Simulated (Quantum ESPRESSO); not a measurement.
**MnO2: band-structure run (part 1 of 2)**

- system: MnO2 (Pmmn, 6 atoms in the cell)
- method: Kohn-Sham DFT of a periodic cell, r2SCAN, SG15 PBE 1.2, spin-polarised (Quantum ESPRESSO 7.5)

The structure derives from a Materials Project entry.

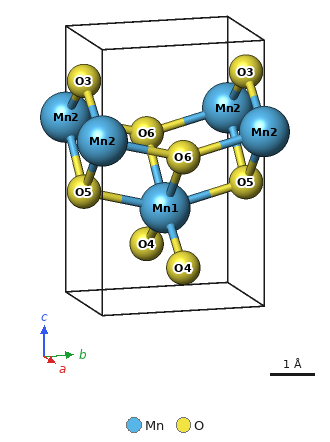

The structure (ball-and-stick view of the cell of the calculation, seen slightly off an axis; atoms are numbered from 1 in the order of the input). An atom can appear more than once, as a periodic image.

Input
```
&CONTROL
  calculation = 'scf'
  prefix = 'pwscf'
  outdir = './tmp'
  pseudo_dir = './pseudo'
  tprnfor = .true.
  disk_io = 'low'
/
&SYSTEM
  ibrav = 0
  celldm(1) = 8
  nat = 6
  ntyp = 2
  ecutwfc = 88
  nbnd = 40
  input_dft = 'r2scan'
  occupations = 'smearing'
  smearing = 'fd'
  degauss = 0.00367493
  nspin = 2
  starting_magnetization(1) = 0.2667
  starting_magnetization(2) = 0
  nosym = .true.
/
&ELECTRONS
  conv_thr = 1d-08
  electron_maxstep = 120
  mixing_beta = 0.3
/
ATOMIC_SPECIES
Mn    54.9380 Mn_ONCV_PBE-1.2.upf
O     15.9990 O_ONCV_PBE-1.2.upf
CELL_PARAMETERS alat
  0.6860079053301   0.0000000000000   0.0000000000000
  0.0000000000000   0.9082047376528   0.0000000000000
  0.0000000000000   0.0000000000000   1.4560963399863
ATOMIC_POSITIONS crystal
Mn     0.5000000000    0.5000000000    0.3433015000
Mn     0.0000000000    0.0000000000    0.6566985000
O      0.5000000000    0.0000000000    0.8375675000
O      0.0000000000    0.5000000000    0.1624325000
O      0.5000000000    0.0000000000    0.4217995000
O      0.0000000000    0.5000000000    0.5782005000
K_POINTS automatic
4 3 2 0 0 0
```

File bands.in
```
&CONTROL
  calculation = 'bands'
  prefix = 'pwscf'
  outdir = './tmp'
  pseudo_dir = './pseudo'
  disk_io = 'low'
  verbosity = 'high'
/
&SYSTEM
  ibrav = 0
  celldm(1) = 8
  nat = 6
  ntyp = 2
  ecutwfc = 88
  nbnd = 40
  input_dft = 'r2scan'
  occupations = 'smearing'
  smearing = 'fd'
  degauss = 0.00367493
  nspin = 2
  starting_magnetization(1) = 0.2667
  starting_magnetization(2) = 0
  nosym = .true.
/
&ELECTRONS
  conv_thr = 1d-08
  electron_maxstep = 120
  mixing_beta = 0.3
  diago_full_acc = .true.
  startingwfc = 'random'
/
ATOMIC_SPECIES
Mn    54.9380 Mn_ONCV_PBE-1.2.upf
O     15.9990 O_ONCV_PBE-1.2.upf
CELL_PARAMETERS alat
  0.6860079053301   0.0000000000000   0.0000000000000
  0.0000000000000   0.9082047376528   0.0000000000000
  0.0000000000000   0.0000000000000   1.4560963399863
ATOMIC_POSITIONS crystal
Mn     0.5000000000    0.5000000000    0.3433015000
Mn     0.0000000000    0.0000000000    0.6566985000
O      0.5000000000    0.0000000000    0.8375675000
O      0.0000000000    0.5000000000    0.1624325000
O      0.5000000000    0.0000000000    0.4217995000
O      0.0000000000    0.5000000000    0.5782005000
K_POINTS crystal
60
 0.0000000000  0.0000000000  0.0000000000 1
 0.0833333333  0.0000000000  0.0000000000 1
 0.1666666667  0.0000000000  0.0000000000 1
 0.2500000000  0.0000000000  0.0000000000 1
 0.3333333333  0.0000000000  0.0000000000 1
 0.4166666667  0.0000000000  0.0000000000 1
 0.5000000000  0.0000000000  0.0000000000 1
 0.5000000000  0.1250000000  0.0000000000 1
 0.5000000000  0.2500000000  0.0000000000 1
 0.5000000000  0.3750000000  0.0000000000 1
 0.5000000000  0.5000000000  0.0000000000 1
 0.4166666667  0.5000000000  0.0000000000 1
 0.3333333333  0.5000000000  0.0000000000 1
 0.2500000000  0.5000000000  0.0000000000 1
 0.1666666667  0.5000000000  0.0000000000 1
 0.0833333333  0.5000000000  0.0000000000 1
 0.0000000000  0.5000000000  0.0000000000 1
 0.0000000000  0.3750000000  0.0000000000 1
 0.0000000000  0.2500000000  0.0000000000 1
 0.0000000000  0.1250000000  0.0000000000 1
 0.0000000000  0.0000000000  0.0000000000 1
 0.0000000000  0.0000000000  0.2500000000 1
 0.0000000000  0.0000000000  0.5000000000 1
 0.0714285714  0.0000000000  0.5000000000 1
 0.1428571429  0.0000000000  0.5000000000 1
 0.2142857143  0.0000000000  0.5000000000 1
 0.2857142857  0.0000000000  0.5000000000 1
 0.3571428571  0.0000000000  0.5000000000 1
 0.4285714286  0.0000000000  0.5000000000 1
 0.5000000000  0.0000000000  0.5000000000 1
 0.5000000000  0.1000000000  0.5000000000 1
 0.5000000000  0.2000000000  0.5000000000 1
 0.5000000000  0.3000000000  0.5000000000 1
 0.5000000000  0.4000000000  0.5000000000 1
 0.5000000000  0.5000000000  0.5000000000 1
 0.4285714286  0.5000000000  0.5000000000 1
 0.3571428571  0.5000000000  0.5000000000 1
 0.2857142857  0.5000000000  0.5000000000 1
 0.2142857143  0.5000000000  0.5000000000 1
 0.1428571429  0.5000000000  0.5000000000 1
 0.0714285714  0.5000000000  0.5000000000 1
 0.0000000000  0.5000000000  0.5000000000 1
 0.0000000000  0.4166666667  0.5000000000 1
 0.0000000000  0.3333333333  0.5000000000 1
 0.0000000000  0.2500000000  0.5000000000 1
 0.0000000000  0.1666666667  0.5000000000 1
 0.0000000000  0.0833333333  0.5000000000 1
 0.0000000000  0.0000000000  0.5000000000 1
 0.0000000000  0.5000000000  0.0000000000 1
 0.0000000000  0.5000000000  0.1666666667 1
 0.0000000000  0.5000000000  0.3333333333 1
 0.0000000000  0.5000000000  0.5000000000 1
 0.5000000000  0.0000000000  0.5000000000 1
 0.5000000000  0.0000000000  0.3333333333 1
 0.5000000000  0.0000000000  0.1666666667 1
 0.5000000000  0.0000000000  0.0000000000 1
 0.5000000000  0.5000000000  0.0000000000 1
 0.5000000000  0.5000000000  0.1666666667 1
 0.5000000000  0.5000000000  0.3333333333 1
 0.5000000000  0.5000000000  0.5000000000 1
```

Machine: 4 threads of Intel Xeon @ 2.90GHz (Ice Lake), 192 GiB of memory available, shared host.

Command:
```bash
OMP_NUM_THREADS=1 mpirun -n 4 pw.x -in pw.in > pw.out
OMP_NUM_THREADS=1 mpirun -n 4 pw.x -nk 4 -in bands.in > bands.out
```

The program's output
```
This program is part of the open-source Quantum ESPRESSO suite
     for quantum simulation of materials; please cite
         "P. Giannozzi et al., J. Phys.:Condens. Matter 21 395502 (2009);
         "P. Giannozzi et al., J. Phys.:Condens. Matter 29 465901 (2017);
         "P. Giannozzi et al., J. Chem. Phys. 152 154105 (2020);
          URL
     in publications or presentations arising from this work. More details at

     IMPORTANT: XC functional enforced from input :
     Exchange-correlation= R2SCAN
                           (   0   0   0   0   0 497 498)
     Any further DFT definition will be discarded
     Please, verify this is what you really want

     Subspace diagonalization in iterative solution of the eigenvalue problem:
     a serial algorithm will be used

     --------------------
     sticks:   dense  smooth     PW     G-vecs:    dense   smooth      PW
     Min         280     280     79                12952    12952    2005
     Max         281     281     81                12957    12957    2008
     Sum        1123    1123    319                51819    51819    8023

     Using Slab Decomposition

     bravais-lattice index     =            0
     lattice parameter (alat)  =       8.0000  a.u.
     unit-cell volume          =     464.4863 (a.u.)^3
     number of atoms/cell      =            6
     number of atomic types    =            2
     number of electrons       =        54.00
     number of Kohn-Sham states=           40
     kinetic-energy cutoff     =      88.0000  Ry
     charge density cutoff     =     352.0000  Ry
     scf convergence threshold =      1.0E-08
     mixing beta               =       0.3000
     number of iterations used =            8  plain     mixing
     Exchange-correlation= R2SCAN
                           (   0   0   0   0   0 497 498)

     celldm(1)=   8.000000  celldm(2)=   0.000000  celldm(3)=   0.000000
     celldm(4)=   0.000000  celldm(5)=   0.000000  celldm(6)=   0.000000

     crystal axes: (cart. coord. in units of alat)
               a(1) = (   0.686008   0.000000   0.000000 )
               a(2) = (   0.000000   0.908205   0.000000 )
               a(3) = (   0.000000   0.000000   1.456096 )

     reciprocal axes: (cart. coord. in units 2 pi/alat)
               b(1) = (  1.457709  0.000000  0.000000 )
               b(2) = (  0.000000  1.101073  0.000000 )
               b(3) = (  0.000000  0.000000  0.686768 )

     PseudoPot. # 1 for Mn read from file:
     Mn_ONCV_PBE-1.2.upf
     Pseudo is Norm-conserving, Zval = 15.0
     Generated using ONCVPSP code by D. R. Hamann
     Using radial grid of  602 points,  6 beta functions with:
                l(1) =   0
                l(2) =   0
                l(3) =   1
                l(4) =   1
                l(5) =   2
                l(6) =   2

     PseudoPot. # 2 for O  read from file:
     O_ONCV_PBE-1.2.upf
     Pseudo is Norm-conserving, Zval =  6.0
     Generated using ONCVPSP code by D. R. Hamann
     Using radial grid of  602 points,  4 beta functions with:
                l(1) =   0
                l(2) =   0
                l(3) =   1
                l(4) =   1

     atomic species   valence    mass     pseudopotential
     Mn               15.00    54.93800     Mn( 1.00)
     O                 6.00    15.99900     O ( 1.00)

     Starting magnetic structure
     atomic species   magnetization
     Mn              0.267
     O               0.000

     No symmetry found

   Cartesian axes

     site n.     atom                  positions (alat units)
         1        Mn     tau(   1) = (   0.3430040   0.4541024   0.4998801  )
         2        Mn     tau(   2) = (   0.0000000   0.0000000   0.9562163  )
         3        O      tau(   3) = (   0.3430040   0.0000000   1.2195790  )
         4        O      tau(   4) = (   0.0000000   0.4541024   0.2365174  )
         5        O      tau(   5) = (   0.3430040   0.0000000   0.6141807  )
         6        O      tau(   6) = (   0.0000000   0.4541024   0.8419156  )

     number of k points=    14  Fermi-Dirac smearing, width (Ry)=  0.0037
                       cart. coord. in units 2pi/alat
        k(    1) = (   0.0000000   0.0000000   0.0000000), wk =   0.0416667
        k(    2) = (   0.0000000   0.0000000  -0.3433839), wk =   0.0416667
        k(    3) = (   0.0000000   0.3670244   0.0000000), wk =   0.0833333
        k(    4) = (   0.0000000   0.3670244  -0.3433839), wk =   0.0833333
        k(    5) = (   0.3644273   0.0000000   0.0000000), wk =   0.0833333
        k(    6) = (   0.3644273   0.0000000  -0.3433839), wk =   0.0833333
        k(    7) = (   0.3644273   0.3670244   0.0000000), wk =   0.0833333
        k(    8) = (   0.3644273   0.3670244  -0.3433839), wk =   0.0833333
        k(    9) = (   0.3644273  -0.3670244   0.0000000), wk =   0.0833333
        k(   10) = (   0.3644273  -0.3670244  -0.3433839), wk =   0.0833333
        k(   11) = (  -0.7288546   0.0000000   0.0000000), wk =   0.0416667
        k(   12) = (  -0.7288546   0.0000000  -0.3433839), wk =   0.0416667
        k(   13) = (  -0.7288546   0.3670244   0.0000000), wk =   0.0833333
        k(   14) = (  -0.7288546   0.3670244  -0.3433839), wk =   0.0833333

     Dense  grid:    51819 G-vectors     FFT dimensions: (  36,  45,  72)

     WARNING: libxc functional with ID  497 depends
      on external parameters: check the user_guide of
      QE if you need to modify them or to check their
      default values.

     WARNING: libxc functional with ID  498 depends
      on external parameters: check the user_guide of
      QE if you need to modify them or to check their
      default values.
     Generating pointlists ...
     new r_m :   0.1784 (alat units)  1.4271 (a.u.) for type    1
     new r_m :   0.1784 (alat units)  1.4271 (a.u.) for type    2

     Initial potential from superposition of free atoms

     starting charge      53.8868, renormalised to      54.0000
     Starting wfcs are random

     Self-consistent Calculation

     iteration #  1     ecut=    88.00 Ry     beta= 0.30
     Davidson diagonalization with overlap
     ethr =  1.00E-02,  avg # of iterations = 11.2

     total energy              =    -525.34167479 Ry
     estimated scf accuracy    <      42.34387470 Ry

     total magnetization       =     6.00 Bohr mag/cell
     absolute magnetization    =     6.60 Bohr mag/cell

     iteration #  2     ecut=    88.00 Ry     beta= 0.30
     Davidson diagonalization with overlap
     ethr =  1.00E-02,  avg # of iterations =  1.0

     total energy              =    -525.05915455 Ry
     estimated scf accuracy    <      14.35540971 Ry

     total magnetization       =     5.97 Bohr mag/cell
     absolute magnetization    =     7.06 Bohr mag/cell

     iteration #  3     ecut=    88.00 Ry     beta= 0.30
     Davidson diagonalization with overlap
     ethr =  1.00E-02,  avg # of iterations =  1.1

     total energy              =    -526.10918871 Ry
     estimated scf accuracy    <      14.93078412 Ry

     total magnetization       =     6.00 Bohr mag/cell
     absolute magnetization    =     6.81 Bohr mag/cell

     iteration #  4     ecut=    88.00 Ry     beta= 0.30
     Davidson diagonalization with overlap
     ethr =  1.00E-02,  avg # of iterations =  1.0

     total energy              =    -526.09888969 Ry
     estimated scf accuracy    <       2.21807092 Ry

     total magnetization       =     6.00 Bohr mag/cell
     absolute magnetization    =     6.80 Bohr mag/cell

     iteration #  5     ecut=    88.00 Ry     beta= 0.30
     Davidson diagonalization with overlap
     ethr =  4.11E-03,  avg # of iterations =  1.0

     total energy              =    -526.16401760 Ry
     estimated scf accuracy    <       0.03032140 Ry

     total magnetization       =     6.00 Bohr mag/cell
     absolute magnetization    =     7.01 Bohr mag/cell

     iteration #  6     ecut=    88.00 Ry     beta= 0.30
     Davidson diagonalization with overlap
     ethr =  5.62E-05,  avg # of iterations =  4.6

     total energy              =    -526.16596814 Ry
     estimated scf accuracy    <       0.02354064 Ry

     total magnetization       =     6.00 Bohr mag/cell
     absolute magnetization    =     7.06 Bohr mag/cell

     iteration #  7     ecut=    88.00 Ry     beta= 0.30
     Davidson diagonalization with overlap
     ethr =  4.36E-05,  avg # of iterations =  1.5

     total energy              =    -526.16649194 Ry
     estimated scf accuracy    <       0.01556661 Ry

     total magnetization       =     6.00 Bohr mag/cell
     absolute magnetization    =     7.08 Bohr mag/cell

     iteration #  8     ecut=    88.00 Ry     beta= 0.30
     Davidson diagonalization with overlap
     ethr =  2.88E-05,  avg # of iterations =  1.5

     total energy              =    -526.16719370 Ry
     estimated scf accuracy    <       0.00641284 Ry

     total magnetization       =     6.00 Bohr mag/cell
     absolute magnetization    =     7.08 Bohr mag/cell

     iteration #  9     ecut=    88.00 Ry     beta= 0.30
     Davidson diagonalization with overlap
     ethr =  1.19E-05,  avg # of iterations =  3.0

     total energy              =    -526.16803075 Ry
     estimated scf accuracy    <       0.00309897 Ry

     total magnetization       =     6.00 Bohr mag/cell
     absolute magnetization    =     7.13 Bohr mag/cell

     iteration # 10     ecut=    88.00 Ry     beta= 0.30
     Davidson diagonalization with overlap
     ethr =  5.74E-06,  avg # of iterations =  1.3

     total energy              =    -526.16803204 Ry
     estimated scf accuracy    <       0.00096773 Ry

     total magnetization       =     6.00 Bohr mag/cell
     absolute magnetization    =     7.14 Bohr mag/cell

     iteration # 11     ecut=    88.00 Ry     beta= 0.30
     Davidson diagonalization with overlap
     ethr =  1.79E-06,  avg # of iterations =  3.1

     total energy              =    -526.16809027 Ry
     estimated scf accuracy    <       0.00014891 Ry

     total magnetization       =     6.00 Bohr mag/cell
     absolute magnetization    =     7.14 Bohr mag/cell

     iteration # 12     ecut=    88.00 Ry     beta= 0.30
     Davidson diagonalization with overlap
     ethr =  2.76E-07,  avg # of iterations =  2.0

     total energy              =    -526.16812083 Ry
     estimated scf accuracy    <       0.00002523 Ry

     total magnetization       =     6.00 Bohr mag/cell
     absolute magnetization    =     7.16 Bohr mag/cell

     iteration # 13     ecut=    88.00 Ry     beta= 0.30
     Davidson diagonalization with overlap
     ethr =  4.67E-08,  avg # of iterations =  2.0

     total energy              =    -526.16812404 Ry
     estimated scf accuracy    <       0.00001461 Ry

     total magnetization       =     6.00 Bohr mag/cell
     absolute magnetization    =     7.17 Bohr mag/cell

     iteration # 14     ecut=    88.00 Ry     beta= 0.30
     Davidson diagonalization with overlap
     ethr =  2.71E-08,  avg # of iterations =  1.8

     total energy              =    -526.16812593 Ry
     estimated scf accuracy    <       0.00000461 Ry

     total magnetization       =     6.00 Bohr mag/cell
     absolute magnetization    =     7.17 Bohr mag/cell

     iteration # 15     ecut=    88.00 Ry     beta= 0.30
     Davidson diagonalization with overlap
     ethr =  8.53E-09,  avg # of iterations =  1.8

     total energy              =    -526.16812661 Ry
     estimated scf accuracy    <       0.00000085 Ry

     total magnetization       =     6.00 Bohr mag/cell
     absolute magnetization    =     7.18 Bohr mag/cell

     iteration # 16     ecut=    88.00 Ry     beta= 0.30
     Davidson diagonalization with overlap
     ethr =  1.58E-09,  avg # of iterations =  1.8

     total energy              =    -526.16812674 Ry
     estimated scf accuracy    <       0.00000024 Ry

     total magnetization       =     6.00 Bohr mag/cell
     absolute magnetization    =     7.18 Bohr mag/cell

     iteration # 17     ecut=    88.00 Ry     beta= 0.30
     Davidson diagonalization with overlap
     ethr =  4.40E-10,  avg # of iterations =  2.1

     total energy              =    -526.16812680 Ry
     estimated scf accuracy    <       0.00000008 Ry

     total magnetization       =     6.00 Bohr mag/cell
     absolute magnetization    =     7.18 Bohr mag/cell

     iteration # 18     ecut=    88.00 Ry     beta= 0.30
     Davidson diagonalization with overlap
     ethr =  1.42E-10,  avg # of iterations =  2.0

     total energy              =    -526.16812682 Ry
     estimated scf accuracy    <       0.00000004 Ry

     total magnetization       =     6.00 Bohr mag/cell
     absolute magnetization    =     7.18 Bohr mag/cell

     iteration # 19     ecut=    88.00 Ry     beta= 0.30
     Davidson diagonalization with overlap
     ethr =  7.06E-11,  avg # of iterations =  2.0

     total energy              =    -526.16812683 Ry
     estimated scf accuracy    <       0.00000002 Ry

     total magnetization       =     6.00 Bohr mag/cell
     absolute magnetization    =     7.18 Bohr mag/cell
```

Time and hardware: the r2SCAN band structure behind this (6 atoms in its input) took 11 min on 4 MPI ranks of Intel Xeon Platinum 8375C (Ice Lake). The machine was shared with other jobs, which can slow a run.
